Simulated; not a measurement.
# Structure of SrC₂

SrC₂ in the tetragonal space group I4/mmm, with a = 4.050 Å and c = 6.744 Å. The picture shows the structure after relaxing cell and atoms with PBEsol.

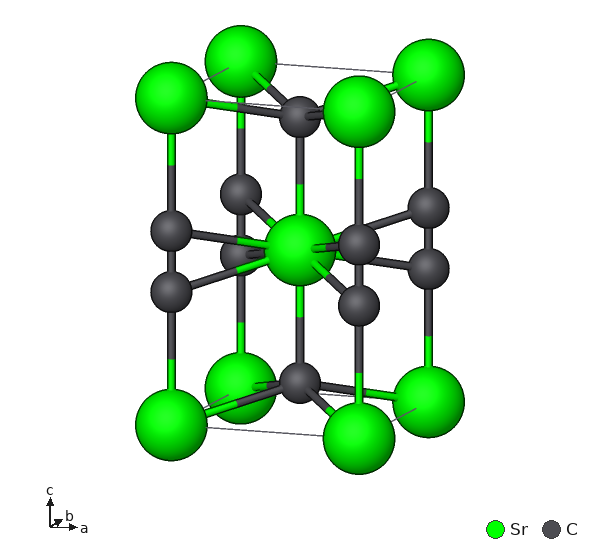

The picture shows more atoms than one cell owns: a corner is shared by eight cells, an edge by four and a face by two. That gives:

| element | place | drawn | share of each | atoms |
| --- | --- | --- | --- | --- |
| Sr | at a corner | 8 | 1/8 | 1 |
| Sr | inside | 1 | 1 | 1 |
| C | on an edge | 8 | 1/4 | 2 |
| C | inside | 2 | 1 | 2 |

So the cell holds 2 Sr and 4 C, which is two formula units of SrC₂.

Its volume is 110.64 Å³ and the atoms in it weigh 223.28 u, so the density is 223.28 × 1.6605 / 110.64 = 3.35 g/cm³.

The run (cell relaxation, PBEsol, SrC2, 3 atoms, k-mesh 12×12×12, cutoff 420 eV) took 16 s on 4 threads of Arm Neoverse V1, shared host.
